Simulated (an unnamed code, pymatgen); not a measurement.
# The cell of HfV₂ by six functionals, against the measured one

HfV₂ (space group Fd3̄m, No. 227), with a = 7.387 Å, as measured (Physics Letters A 74, 449 (1979)). The cell and the atoms were relaxed at zero pressure with six functionals in the unnamed code.

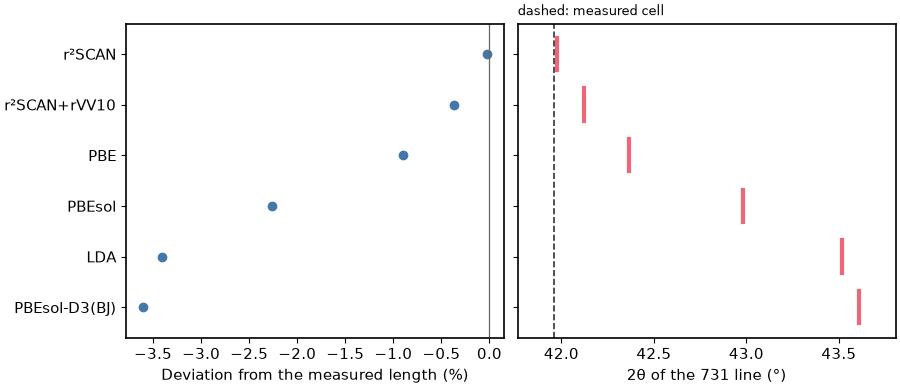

The volume deviates by −10.4 % with PBEsol-D3(BJ), the smallest cell, to −0.1 % with r²SCAN, the largest. LDA, PBEsol and PBE follow in their usual order: LDA binds most strongly, PBE least. The dispersion correction in PBEsol-D3(BJ) makes the cell's volume 4.1 % smaller than with PBEsol alone. Only with r²SCAN+rVV10 and r²SCAN does a magnetic moment remain. The spins were started parallel; another magnetic order, which wasn't tried, would change the cell. In a powder pattern that matters: with X-rays of 0.6887 Å the (731) line stands at 41.96° for the measured cell and between 41.97° and 43.61° for the computed ones, a smaller cell giving the larger angle. The computed cells leave out thermal expansion and zero-point motion, which usually make a real cell slightly larger; the temperature of the measurement isn't recorded.

| functional | a (Å) | volume (%) |
| --- | --- | --- |
| measured | 7.387 |  |
| PBEsol-D3(BJ) | 7.121 | −10.4 |
| LDA | 7.135 | −9.9 |
| PBEsol | 7.220 | −6.6 |
| PBE | 7.320 | −2.7 |
| r²SCAN+rVV10 | 7.360 | −1.1 |
| r²SCAN | 7.385 | −0.1 |

Run times and hardware (HfV2), all on 4 threads of Arm Neoverse V1, shared host:

| program | run | level | atoms | k-mesh | cutoff | wall time |
| --- | --- | --- | --- | --- | --- | --- |
| pymatgen | X-ray powder pattern | – | – | – | – | 2 s |
| unnamed code | cell relaxation | PBEsol, spin-polarised | 6 | 8×8×8 | 420 eV | 83 s |
| unnamed code | cell relaxation | PBE, spin-polarised | 6 | 8×8×8 | 420 eV | 64 s |
| unnamed code | cell relaxation | LDA, spin-polarised | 6 | 8×8×8 | 420 eV | 71 s |
| unnamed code | cell relaxation | r2SCAN, spin-polarised | 6 | 8×8×8 | 500 eV | 71 s |
| unnamed code | cell relaxation | r2SCAN+rVV10, spin-polarised | 6 | 8×8×8 | 500 eV | 100 s |
| unnamed code | cell relaxation | PBEsol-D3(BJ), spin-polarised | 6 | 8×8×8 | 420 eV | 65 s |
